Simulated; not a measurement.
# C2HF3Si: single points with varied inputs, part 2 of 2

Gaussian basis; the settings change from run to run. The steps go on from the part before.

### Step 7. PBE/def2-TZVPD

Set apart from the defaults: finite nuclei, D4 dispersion, relativity set to none.

File in.yaml:

```yaml
crystal:
  periodic: [false, false, false]
  atoms:
    - {symbol: C, position_ang: [0.733579, -1.707791, 0.681779]}
    - {symbol: C, position_ang: [0.290807, -0.670709, 0.261239]}
    - {symbol: Si, position_ang: [-0.368613, 0.874299, -0.364877]}
    - {symbol: F, position_ang: [-1.736486, 0.639582, -1.098577]}
    - {symbol: F, position_ang: [0.626551, 1.531819, -1.385565]}
    - {symbol: F, position_ang: [-0.610636, 1.891813, 0.805840]}
    - {symbol: H, position_ang: [1.125996, -2.627013, 1.054463]}
basis:
  gaussian: {orbitals: def2-TZVPD, nuclear_model: gaussian}
hamiltonian: {xc: {name: PBE}, dispersion: d4, pseudopotentials: {relativity: none}}
```

Launch:

```
$ dft run in.yaml --threads 4 --pin off --events-out ev --progress --plain --max-ram 10444MiB
```

The log of the run:

```text
Functional definition: PBE
  name "PBE"
  cite "Perdew, Burke & Ernzerhof, Phys. Rev. Lett. 77, 3865 (1996) doi:10.1103/PhysRevLett.77.3865"
  parent pbe
  parameter kappa = 0.804
  parameter beta = 0.06672455060314922
  exchange = pbe_x(kappa = kappa, mu = beta*pi^2/3)
  correlation = pbe_c(beta = beta)
1265 factors; their error is unknown
mean field evaluation 1: about -18102.8892 eV, gradient 7.4e1 eV
mean field evaluation 2: about -18087.7354 eV, gradient 1.2e2 eV
mean field evaluation 4: about -18112.4819 eV, gradient 1.1e1 eV
mean field evaluation 8: about -18112.7727 eV, gradient 1.4e-1 eV
mean field evaluation 16: about -18112.7599 eV, gradient 2.4e-4 eV
mean field -18112.75987939 eV, -665.6316482978 hartree, gradient 3.1e-5 eV, S^2 0.000000; 0 other end points of the search recorded, 0 dependent functions left out
reference -18112.75993962 eV, -665.6316505113 hartree; 27, 27 occupied and 219, 219 virtual orbitals, 1265 factors
Total energy: -18112.91411252 eV, -665.6373162609 hartree
```

Wall time 2.7 s (4 threads of Arm Neoverse V1, shared host).

### Step 8. BLYP/ANO-RCC-VTZP

This run has high accuracy.

Edit in.yaml of step 7 so:

```diff
@@ -11,3 +11,5 @@
 basis:
-  gaussian: {orbitals: def2-TZVPD, nuclear_model: gaussian}
-hamiltonian: {xc: {name: PBE}, dispersion: d4, pseudopotentials: {relativity: none}}
+  gaussian: {orbitals: ANO-RCC-VTZP}
+hamiltonian: {xc: {name: BLYP}}
+accuracy: high
+output: {forces: true}
```

The command is unchanged.

The log of the run:

```text
Functional definition: BLYP
  name "BLYP"
  cite "Becke, Phys. Rev. A 38, 3098 (1988) doi:10.1103/PhysRevA.38.3098"
  cite "Lee, Yang & Parr, Phys. Rev. B 37, 785 (1988) doi:10.1103/PhysRevB.37.785"
  parameter beta = 0.0042
  parameter a = 0.04918
  parameter b = 0.132
  parameter c = 0.2533
  parameter d = 0.349
  exchange = b88_x(beta = beta)
  correlation = lyp_c(a = a, b = b, c = c, d = d)
3591 factors; integrals over basis functions are off by at most 3.1e-9 eV
mean field evaluation 1: about -18140.2787 eV, gradient 7.9e1 eV
mean field evaluation 2: about -18121.5639 eV, gradient 1.3e2 eV
mean field evaluation 4: about -18150.7470 eV, gradient 1.3e1 eV
mean field evaluation 8: about -18151.1104 eV, gradient 1.4e-1 eV
mean field evaluation 16: about -18151.1105 eV, gradient 2.3e-6 eV
mean field -18151.11047145 eV, -667.0410065611 hartree, gradient 2.1e-8 eV, S^2 0.000000; 0 other end points of the search recorded, 0 dependent functions left out
the calculation of the forces begins
reference -18151.11052939 eV, -667.0410086906 hartree; 27, 27 occupied and 171, 171 virtual orbitals, 3591 factors
Total energy: -18151.11052939 eV, -667.0410086906 hartree
Relativity: scalar
Atom 0 at     0.733579    -1.707791     0.681779 Å, force     0.307463    -0.720440     0.291917 eV/Å
Atom 1 at     0.290807    -0.670709     0.261239 Å, force    -0.226353     0.530474    -0.214880 eV/Å
Atom 2 at    -0.368613     0.874299    -0.364877 Å, force     0.352384    -0.825748     0.334522 eV/Å
Atom 3 at    -1.736486     0.639582    -1.098577 Å, force    -1.019118    -0.172127    -0.547073 eV/Å
Atom 4 at     0.626551     1.531819    -1.385565 Å, force     0.739515     0.491916    -0.760603 eV/Å
Atom 5 at    -0.610636     1.891813     0.805840 Å, force    -0.181194     0.759836     0.870176 eV/Å
Atom 6 at     1.125996    -2.627013     1.054463 Å, force     0.027302    -0.063912     0.025940 eV/Å
Dipole moment:     0.186910    -0.437855     0.177497 e Å
```

Run time: 1.8 min. Hardware: 4 threads of Arm Neoverse V1, shared host; peak memory 1.2 GiB.

Largest force 1.169 eV/Å, dipole 2.44 D.

### Step 9. RPBE/6-31++G**

This run has a grid of angular degree 23, a point charge of 1.00 e beside it.

Edit in.yaml of step 8 so:

```diff
@@ -11,5 +11,4 @@
 basis:
-  gaussian: {orbitals: ANO-RCC-VTZP}
-hamiltonian: {xc: {name: BLYP}}
-accuracy: high
+  gaussian: {orbitals: "6-31++G**", final_grid: {core_spheres: 8, valence_spheres: 7, degree: 23}, point_charges: [{charge: 1.00, position_ang: [3.696, -0.049, 0.199]}]}
+hamiltonian: {xc: {name: RPBE}}
 output: {forces: true}
```

The command is unchanged.

The log of the run:

```text
Functional definition: RPBE
  name "RPBE"
  cite "Hammer, Hansen & Nørskov, Phys. Rev. B 59, 7413 (1999) doi:10.1103/PhysRevB.59.7413"
  cite "Perdew, Burke & Ernzerhof, Phys. Rev. Lett. 77, 3865 (1996) doi:10.1103/PhysRevLett.77.3865"
  parameter kappa = 0.804
  parameter beta = 0.06672455060314922
  exchange = rpbe_x(kappa = kappa, mu = beta*pi^2/3)
  correlation = pbe_c(beta = beta)
1125 factors; their error is unknown
mean field evaluation 1: about -18110.3304 eV, gradient 7.0e1 eV
mean field evaluation 2: about -18093.5829 eV, gradient 1.1e2 eV
mean field evaluation 4: about -18120.0017 eV, gradient 1.0e1 eV
mean field evaluation 8: about -18120.2479 eV, gradient 1.3e-1 eV
mean field evaluation 16: about -18120.1968 eV, gradient 2.3e-4 eV
mean field -18120.19676768 eV, -665.9049489019 hartree, gradient 3.3e-5 eV, S^2 0.000000; 0 other end points of the search recorded, 0 dependent functions left out
the calculation of the forces begins
reference -18120.19684152 eV, -665.9049516152 hartree; 27, 27 occupied and 97, 97 virtual orbitals, 1125 factors
Total energy: -18120.19684152 eV, -665.9049516152 hartree
Atom 0 at     0.733579    -1.707791     0.681779 Å, force     1.098991    -1.981648     0.820106 eV/Å
Atom 1 at     0.290807    -0.670709     0.261239 Å, force    -0.281250     1.828471    -0.726062 eV/Å
Atom 2 at    -0.368613     0.874299    -0.364877 Å, force    -0.957276    -0.638562     0.299030 eV/Å
Atom 3 at    -1.736486     0.639582    -1.098577 Å, force    -1.265805    -0.398115    -0.733612 eV/Å
Atom 4 at     0.626551     1.531819    -1.385565 Å, force     1.655975     0.665898    -1.185448 eV/Å
Atom 5 at    -0.610636     1.891813     0.805840 Å, force    -0.011379     1.015971     1.375470 eV/Å
Atom 6 at     1.125996    -2.627013     1.054463 Å, force    -0.018605    -0.489102     0.186495 eV/Å
Dipole moment:    -0.107524    -0.425047     0.159073 e Å
```

It took 0.81 s on 4 threads of Arm Neoverse V1, shared host.

Largest force 2.410 eV/Å, dipole 2.24 D.

### Step 10. wB97X/def2-TZVP

Edit in.yaml of step 9 so:

```diff
@@ -11,4 +11,3 @@
 basis:
-  gaussian: {orbitals: "6-31++G**", final_grid: {core_spheres: 8, valence_spheres: 7, degree: 23}, point_charges: [{charge: 1.00, position_ang: [3.696, -0.049, 0.199]}]}
-hamiltonian: {xc: {name: RPBE}}
-output: {forces: true}
+  gaussian: {orbitals: def2-TZVP}
+hamiltonian: {xc: {name: wB97X}}
```

The command is unchanged.

The log of the run:

```text
Functional definition: wB97X
  name "wB97X"
  cite "Chai & Head-Gordon, J. Chem. Phys. 128, 084106 (2008) doi:10.1063/1.2834918"
  cite "Becke, J. Chem. Phys. 107, 8554 (1997) doi:10.1063/1.475007"
  parameter omega = 0.3/bohr
  parameter cx = 0.157706
  parameter cx1 = 0.726479
  parameter cx2 = 1.04760
  parameter cx3 = -5.70635
  parameter cx4 = 13.2794
  parameter css1 = -4.33879
  parameter css2 = 18.2308
  parameter css3 = -31.7430
  parameter css4 = 17.2901
  parameter cos1 = 2.37031
  parameter cos2 = -11.3995
  parameter cos3 = 6.58405
  parameter cos4 = -3.78132
  # The coefficients of nought are those of the uniform gas.
  exchange = spin_sum(e_x_unif_sr(omega)*poly(b97_u_x, 1 - cx, cx1, cx2, cx3, cx4)) + cx*exact_x_sr(omega)
      + exact_x_lr(omega)
  correlation = spin_sum(e_c_pw_same_spin*poly(b97_u_same, 1, css1, css2, css3, css4))
      + integral(e_c_pw_opposite_spin*poly(b97_u_opposite, 1, cos1, cos2, cos3, cos4))
1124 factors; their error is unknown
232 factors; integrals over basis functions are off by at most 7.3e-6 eV
mean field evaluation 1: about -18119.6655 eV, gradient 5.7e1 eV
mean field evaluation 2: about -18120.8473 eV, gradient 5.6e1 eV
mean field evaluation 4: about -18124.7243 eV, gradient 1.6e0 eV
mean field evaluation 8: about -18124.7295 eV, gradient 2.2e-2 eV
mean field evaluation 16: about -18124.7671 eV, gradient 7.8e-5 eV
mean field -18124.76709210 eV, -666.0729052265 hartree, gradient 7.8e-5 eV, S^2 0.000000; 0 other end points of the search recorded, 0 dependent functions left out
reference -18124.76706402 eV, -666.0729041945 hartree; 27, 27 occupied and 171, 171 virtual orbitals, 1124 factors
Total energy: -18124.76706402 eV, -666.0729041945 hartree
```

Run time: 4.3 s. Hardware: 4 threads of Arm Neoverse V1, shared host.

### Step 11. All runs side by side

```csv
level,charge,multiplicity,geometry,functions,energy (eV),time
LC-wPBE/def2-SVP,0,3,relaxed,93,-18097.478,23 s
B3LYP5/cc-pVTZ,0,1,relaxed,198,-18121.552,15 s
B2GP-PLYP/STO-3G,0,3,relaxed,35,-17855.826,19 s
BLYP/6-31G*,0,3,relaxed,96,-18114.535,72 s
PBEsol/cc-pVTZ,0,1,scaled,198,-18056.224,2.1 s
PBE/def2-TZVPD,0,1,relaxed,246,-18112.914,2.7 s
BLYP/ANO-RCC-VTZP,0,1,relaxed,198,-18151.111,1.8 min
RPBE/6-31++G**,0,1,"relaxed, point charge",124,-18120.197,0.81 s
wB97X/def2-TZVP,0,1,relaxed,198,-18124.767,4.3 s
```

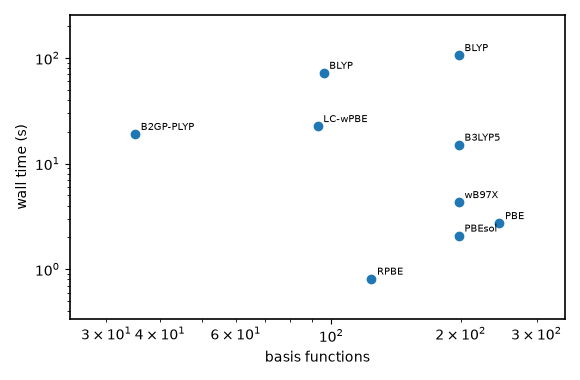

Wall time against the number of basis functions (shared host).

### Step 12. Summary of results

What follows sums up all 2 parts.

```
                                         quantity                       value
                                             runs                           9
                                         quickest      RPBE/6-31++G**, 0.81 s
                                          slowest  BLYP/ANO-RCC-VTZP, 1.8 min
spread of total energies, same state and geometry                     38.2 eV
                  dipole, same state and geometry              2.40 to 2.44 D
```

**Reading.** BLYP/ANO-RCC-VTZP took 131 times as long as RPBE/6-31++G**. The jobs differ in tasks and options as well as level. The totals spread over 38 eV; they can't be compared across methods or bases. Some of these runs are scalar-relativistic and others not, which shifts the totals of all-electron atoms past neon by eV; core potentials, where a basis has them, take the core out of the total altogether. At the PBE0-D4/def2-TZVP geometry and in the same state, runs without warnings or point charges leave forces up to 1.17 eV/Å (BLYP/ANO-RCC-VTZP).
